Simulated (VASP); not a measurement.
# Electron bands of CdSe by r²SCAN and TB-mBJ

Cadmoselite (CdSe), hexagonal, space group P6₃mc (No. 186); a = 4.316 Å and c = 7.045 Å. The same cell and path were run with r²SCAN and TB-mBJ in VASP. Each set has its zero at its own valence-band top.

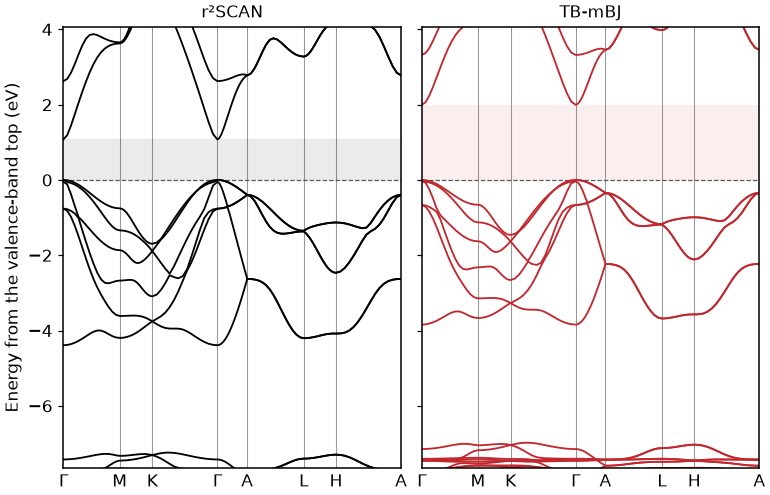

```
functional  gap on the path (eV)  smallest vertical gap (eV)  valence top  conduction bottom
    r²SCAN                  1.07                        1.07            Γ                  Γ
    TB-mBJ                  2.00                        2.00            Γ                  Γ
```

TB-mBJ gives the widest gap on this path, 2.00 eV, and r²SCAN the narrowest, 1.07 eV: 0.93 eV apart. Both band edges stay at the same points. Spin–orbit coupling isn't included.

Values given without a source come from calculations.

Measured cost of the runs behind these results (VASP, SCF and bands, CdSe, 4 atoms, k-mesh 6×6×3, cutoff 400 eV), all on 4 MPI ranks of AMD EPYC 7R43 (Zen 3), shared host:

| level | wall time |
| --- | --- |
| r2SCAN+rVV10 | 4.3 min |
| TB-mBJ | 4.2 min |
